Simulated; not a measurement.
# Run report: CdSe, field-gradient calculation

- system: CdSe (P6₃mc, 4 atoms in the cell)
- method: DFT, PBE, plane waves, PAW, no spin polarisation

The structure derives from an entry of the Crystallography Open Database.

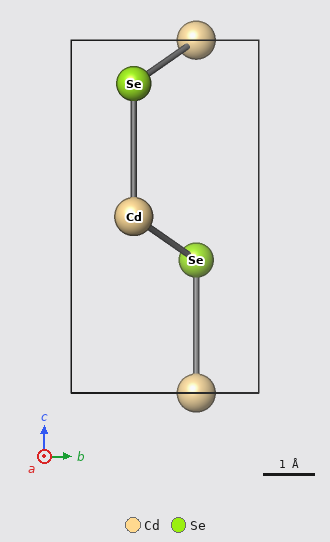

Fig. 1: The input geometry (ball-and-stick view of the cell of the calculation, along the a axis).

**Input file**
```yaml
crystal:
  lattice:
    - [4.299, 0.0, 0.0]
    - [-2.1495, 3.7230432109, 0.0]
    - [0.0, 0.0, 7.01]
  atoms:
    - { symbol: Cd, position: [0.3333333333, 0.6666666667, 0.0] }
    - { symbol: Cd, position: [0.6666666667, 0.3333333333, 0.5] }
    - { symbol: Se, position: [0.3333333333, 0.6666666667, 0.37679] }
    - { symbol: Se, position: [0.6666666667, 0.3333333333, 0.87679] }
kpoints:
  mp_grid: { grid: [12, 12, 6] }
scf:
  occupations: { method: gaussian, width: 0.01 }
  convergence: { dr2_threshold: 0.0001 }
hamiltonian:
  xc: pbe
  pseudopotentials: { kind: paw }
output:
  forces: true
  stress: true
  populations: true
  efg: { contact_densities: true }
```

Launched with:
```bash
dft run input.yaml --threads 1 --pin off --max-ram 3072MiB --backend cpu --events-out ev --progress --plain --runs-dir out
```

**Log**
```
Warning: scf.convergence.dr2_threshold = 1e-4 eV is looser than this run's default, which is 1e-7 eV or tighter. The error in the forces grows as the threshold's square root, so leave the key out unless less accurate forces are enough
Warning: output.stress: scf.convergence.dr2_threshold = 1e-4 eV is looser than the 4e-10 eV advised for a printed stress (1e-10 eV for each atom of the cell: 4). What an SCF threshold leaves in a stress goes as its square root, and in the free energy as the threshold itself, and one threshold admits the most on a small cell: of the crystals measured, under no hybrid functional and no lock of the moments, on runs that ended without the residual-converged pass, on stresses that held no estimate of that error, the worst erred by over 100 MPa in a component at 1e-7 eV an atom and by under 5 at 1e-10. Set scf.convergence.dr2_threshold to 4e-10 eV or tighter. The threshold is an SCF's pass mark: one that does not reach it within its budget of iterations ends unconverged, or closes short of it on a stop that the run arms, and scf.convergence.dr2_threshold's page says what that costs each kind of run
Cd: output.efg is read without spin–orbit coupling, which moves field gradients at and beside such atoms by some per cent and up to a factor of two; PAW files take it under magnetization.noncollinear and magnetization.spin_orbit
Engine: dft, x86_64-unknown-linux-gnu
Pseudopotentials: kind: paw
Pseudopotential: Cd, paw, valence charge 20, recommended cutoff 420 eV (normal), Cd.paw
Pseudopotential: Se, paw, valence charge 16, recommended cutoff 420 eV (normal), Se.paw
Functional definition: PBE
  parameter kappa = 0.804
  parameter beta = 0.06672455060314922
  exchange = pbe_x(kappa = kappa, mu = beta*pi^2/3)
  correlation = pbe_c(beta = beta)
Crystal: 4 atoms, lattice volume = 112.198 Å³
Basis set: ecut = 420 eV, 2189 PW (Γ), exchange–correlation on 60×60×96 points (8 copies of the dense FFT grid, shifted against one another)
Bands: 44, of which v1, the nominal top of the filled ones, is band 36 counted from 1 (35 counted from 0)
Symmetry: 12 space group operations
Space group: P63mc (ITA 186), of the structure as read, at distance tolerance 4.8e-5 Å
k-points: 76 of 864 (time reversal used)
Non-local potential: Cd, projectors of the file, l = 0: 3, l = 1: 2, l = 2: 2, l = 3: 1
Non-local potential: Se, projectors of the file, l = 0: 2, l = 1: 2, l = 2: 3, l = 3: 1
PAW form: soft (Blöchl's): semilocal exchange-correlation on the pseudo side does not see the compensation charge
PAW one-centre angular grid: Cd, 590 points (default); XC on 64 Gauss nodes
PAW one-centre angular grid: Se, 590 points (default); XC on 64 Gauss nodes
Initial density: superposition of atomic densities (neutral atoms: chi_scale 0, normalization atom), corrected by the library's trained network
Initial wavefunctions: pseudopotential atomic-orbital guess
Functional: x = pbe(κ = 0.804, μ = 0.2195149727645171), c = pbe(β = 0.06672455060314922)
SCF iter   1: F=—  HF=-27449.527129 eV  |F-HF|=—  |Δ(HF+E_count)|=         —  Δρ=9.01e-4  dr2=1.84e-3  ethr=1.77e-3  ⟨swp⟩=6.5  Hψ=12561  notcnv=0
preconditioner: auto → Resta (q_TF=auto, 2.534 Å⁻¹)  ε∞=4.0  [insulator: Δε(μ)=0.665 eV  Ē_g=12.160 eV  σ=0.010 eV  W_gap=1.00  n_scr=34 (ndim 8)  ℏωp=21.0 eV  f_vac=0.200  D(μ)=0.00/eV (n_scr^D=0)  ε∞_Penn≈4.0]
SCF iter   2: F=—  HF=-27449.528228 eV  |F-HF|=—  |Δ(HF+E_count)|=   1.10e-3  Δρ=5.13e-4  dr2=5.41e-4  ethr=2.56e-6  ⟨swp⟩=2.0  Hψ=5720  notcnv=0  defer=221
iter 3 did not close the SCF: its close was put off for the readings that it lacked (scf_convergence_deferred on its scf_iter line)
SCF iter   3: F=-27449.528282 eV  HF=-27449.528263 eV  |F-HF|=1.83e-5  |Δ(HF+E_count)|=   3.53e-5  Δρ=2.28e-4  dr2=4.46e-5  ethr=7.51e-7  ⟨swp⟩=2.0  Hψ=4878  notcnv=0  defer=221
iter 4 did not close the SCF: its close was put off for the readings that it lacked (scf_convergence_deferred on its scf_iter line)
SCF iter   4: F=-27449.528296 eV  HF=-27449.528282 eV  |F-HF|=1.44e-5  |Δ(HF+E_count)|=   1.86e-5  Δρ=1.01e-4  dr2=1.22e-5  ethr=6.20e-8  ⟨swp⟩=2.9  Hψ=5796  notcnv=0  defer=221
iter 5 did not close the SCF: its close was put off for the readings that it lacked (scf_convergence_deferred on its scf_iter line)
SCF iter   5: F=-27449.528299 eV  HF=-27449.528298 eV  |F-HF|=9.13e-7  |Δ(HF+E_count)|=   1.63e-5  Δρ=3.55e-5  dr2=2.12e-6  ethr=1.69e-8  ⟨swp⟩=2.0  Hψ=4433  notcnv=0  defer=221
SCF iter   6: F=-27449.528300 eV  HF=-27449.528300 eV  |F-HF|=2.16e-7  |Δ(HF+E_count)|=   1.57e-6  Δρ=1.02e-5  dr2=1.09e-7  ethr=2.94e-9  ⟨swp⟩=6.1  Hψ=11684  notcnv=0
SCF 1 converged in 6 iterations: F = -27449.528300 eV  dr2 = 1.09e-7
  greatest PAW one-centre occupation: 1.000 electrons in one spin orbital (limit 2), on the Cd atom at site 1 (counted from 0), in its partial waves of l = 0
```

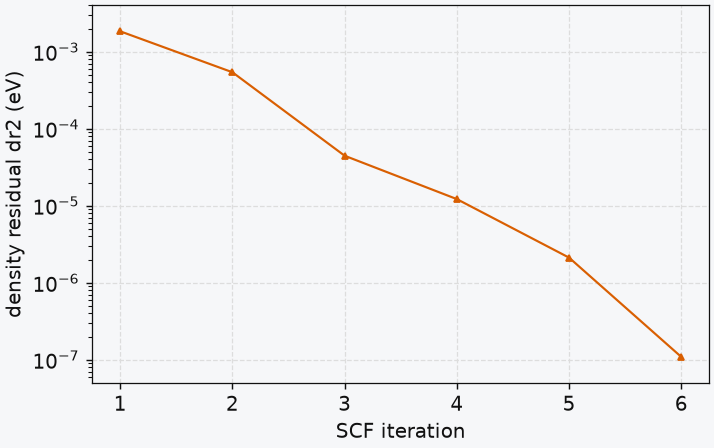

Fig. 2: Convergence of the self-consistent field: density residual dr2 against the SCF iteration. The residual falls at every step.

```
SCF converged after 6 iterations
Free energy (F): -27449.528300 eV
Harris-Foulkes:  -27449.528300 eV  (|F-HF|=2.16e-7)
Internal energy: -27449.528300 eV  (E = F + TS)
E sigma→0 (E₀):  -27449.528300 eV
Fermi energy:    7.856632 eV
--- Per-component energies (eV) ---
  E_band       = -1777.508997
  E_kinetic    = 1248.254435
  E_local      = -12762.502741  (includes V_loc(G=0)·N_el)
  E_nonlocal   = -1124.729171
  E_hartree    = 6071.965610
  E_xc         = -562.499293
  E_vxc        = -640.418906  (∫ρ·V_xc dr)
  E_paw        = -11989.146772  (= ΣΔE_a)
  E_vpaw       = -642.052055  (= ΣTr[D̂ρ^β])
  E_aug_tail   = -0.001168  (compensation charges beyond the density's cutoff)
  E_ewald      = -8330.869200
  E_smearing   = -0.000000  (= −TS)
  E_closure    = -0.000000  (closes the sum)
  Σ components = -27449.528300   (vs F -27449.528300, Δ=0.00e0)
--- Forces (eV/Å), atoms counted from 1 ---
  atom   1  Cd    -0.00000000    -0.00000000     0.03278947
  atom   2  Cd     0.00000000     0.00000000     0.03278947
  atom   3  Se     0.00000000    -0.00000000    -0.03281496
  atom   4  Se     0.00000000     0.00000000    -0.03281496
  max |Σ_I F_I| component: 5.10e-5 eV/Å
--- Stress (GPa, compression-positive) ---
        3.072439       0.000000       0.000000
       -0.000000       3.072439       0.000000
        0.000000      -0.000000       2.931274
  P = ⅓ Tr σ = 3.0254 GPa (30.254 kbar)
--- PAW observables at the nuclei: V_zz in 10²¹ V/m², potentials from the cell's mean, atoms counted from 1 ---
  atom   1  Cd V_zz =    +0.460308   η = 0.0000   by run symmetry: allowed
            electrostatic potential = -7704.278353 V   contact ρ = 1035910.380082 e/Å³
  atom   2  Cd V_zz =    +0.460308   η = 0.0000   by run symmetry: allowed
            electrostatic potential = -7704.278353 V   contact ρ = 1035910.380082 e/Å³
  atom   3  Se V_zz =    -0.035312   η = 0.0000   by run symmetry: allowed
            electrostatic potential = -4709.921752 V   contact ρ = 262876.368743 e/Å³
  atom   4  Se V_zz =    -0.035312   η = 0.0000   by run symmetry: allowed
            electrostatic potential = -4709.921752 V   contact ρ = 262876.368743 e/Å³
--- Band table (eV; the first three rows and the last of 76) ---
  k-point 0: bands = ["-94.1130", "-94.1130", "-55.1830", "-55.1830", "-55.1830", "-55.1830", "-55.1828", "-55.1825", "-39.1361", "-39.1361", "-39.1361", "-39.1361", "-39.1356", "-39.1355", "-39.1324", "-39.1324", "-39.1323", "-39.1323", "-5.0942", "-4.7138", "-0.4043", "-0.4043", "-0.4039", "-0.3369", "-0.3369", "-0.0673", "-0.0673", "-0.0039", "-0.0039", "0.2686", "3.1415", "6.7551", "6.7551", "7.4756", "7.5179", "7.5179", "8.1953", "9.7173", "13.3896", "13.3896", "13.6753", "14.5463", "14.5463", "15.2310"]
  k-point 1: bands = ["-94.1130", "-94.1130", "-55.1830", "-55.1830", "-55.1830", "-55.1830", "-55.1828", "-55.1825", "-39.1361", "-39.1361", "-39.1361", "-39.1361", "-39.1356", "-39.1355", "-39.1324", "-39.1324", "-39.1323", "-39.1323", "-5.0686", "-4.7389", "-0.4009", "-0.4009", "-0.3859", "-0.3426", "-0.3426", "-0.0621", "-0.0621", "-0.0071", "-0.0071", "0.1721", "3.3884", "6.7728", "6.8021", "6.8021", "7.4621", "7.4621", "8.8483", "9.7625", "13.4272", "13.4272", "13.4301", "14.4071", "14.4071", "14.8718"]
  k-point 2: bands = ["-94.1130", "-94.1130", "-55.1830", "-55.1830", "-55.1830", "-55.1830", "-55.1827", "-55.1826", "-39.1361", "-39.1361", "-39.1361", "-39.1361", "-39.1356", "-39.1356", "-39.1324", "-39.1324", "-39.1323", "-39.1323", "-4.9986", "-4.8078", "-0.3909", "-0.3909", "-0.3573", "-0.3573", "-0.3250", "-0.0485", "-0.0485", "-0.0264", "-0.0167", "-0.0167", "4.0201", "5.8084", "6.9333", "6.9333", "7.3136", "7.3136", "9.5712", "9.8674", "13.1389", "13.5539", "13.5539", "14.0900", "14.0987", "14.0987"]
  k-point 75: bands = ["-94.1130", "-94.1130", "-55.1832", "-55.1832", "-55.1831", "-55.1831", "-55.1826", "-55.1826", "-39.1362", "-39.1362", "-39.1361", "-39.1361", "-39.1355", "-39.1355", "-39.1323", "-39.1323", "-39.1323", "-39.1323", "-4.6219", "-4.6219", "-0.2529", "-0.2529", "-0.2444", "-0.2444", "-0.0641", "-0.0641", "-0.0579", "-0.0579", "0.3922", "0.3922", "3.3979", "3.3979", "5.0677", "5.0677", "6.3972", "6.3972", "11.2947", "11.2947", "13.3435", "13.3435", "13.7714", "13.7714", "16.3488", "16.3488"]
--- Löwdin populations: 4 sites ---
  site symbol       q [e]
     0     Cd     18.7662
     1     Cd     18.7662
     2     Se     17.0418
     3     Se     17.0418
  spilling = 0.005334 (of n_electrons = 72.000000)
```

**Key numbers**

| quantity | value |
| --- | --- |
| outcome | converged |
| space group (tolerance 0.01 Å) | P6₃mc (186) |
| electrons treated | 72 |
| free energy | −27449.5283 eV |
| Fermi energy | 7.857 eV |
| gap on the k-point mesh | 0.68 eV |
| pressure | 3.03 GPa |
| field gradient V_zz (10²¹ V/m²) | Cd 0.46, Cd 0.46, Se −0.0353, Se −0.0353 |
| largest force (length of the vector) | 0.033 eV/Å |
| hardware | 1 thread of Intel Xeon @ 2.90GHz (Ice Lake), 64 GiB of memory available, shared host |
| wall time | 26 s |
| peak memory | 0.61 GiB |

**Remarks**

Settings chosen away from the usual ones: scf.convergence.dr2_threshold = 0.0001, scf.occupations.method = "gaussian", scf.occupations.width = 0.01. These settings are looser than, or depart from, a standard set-up, so the numbers are not reference values for this system. Warnings of the run: the SCF threshold is loose for the printed forces; the field gradients leave out spin–orbit coupling; the SCF threshold is looser than advised for the printed stress.
